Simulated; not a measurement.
# CoRh₂O₄: which moments are parallel?

CoRh₂O₄ (space group Fd3̄m, No. 227). Collinear spins, PBE+U. Arrows show the moments; their direction in space is only a way to draw them. Other atoms are drawn small. Thin lines mark a cell that repeats in the calculation.

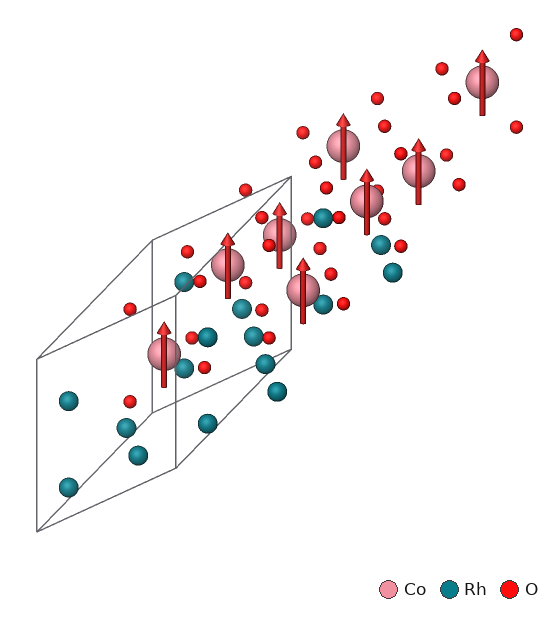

The Co atoms carry 2.42 μB each, as the program attributes them to the atoms. All Co moments point the same way: the order is ferromagnetic. Whether this order is the lowest in energy takes runs of other orders to tell.

Run time: 27 s on 4 threads of Arm Neoverse V1, shared host (SCF, PBE+U, spin-polarised, CoRh2O4, 14 atoms, k-mesh 6×6×6, cutoff 420 eV).
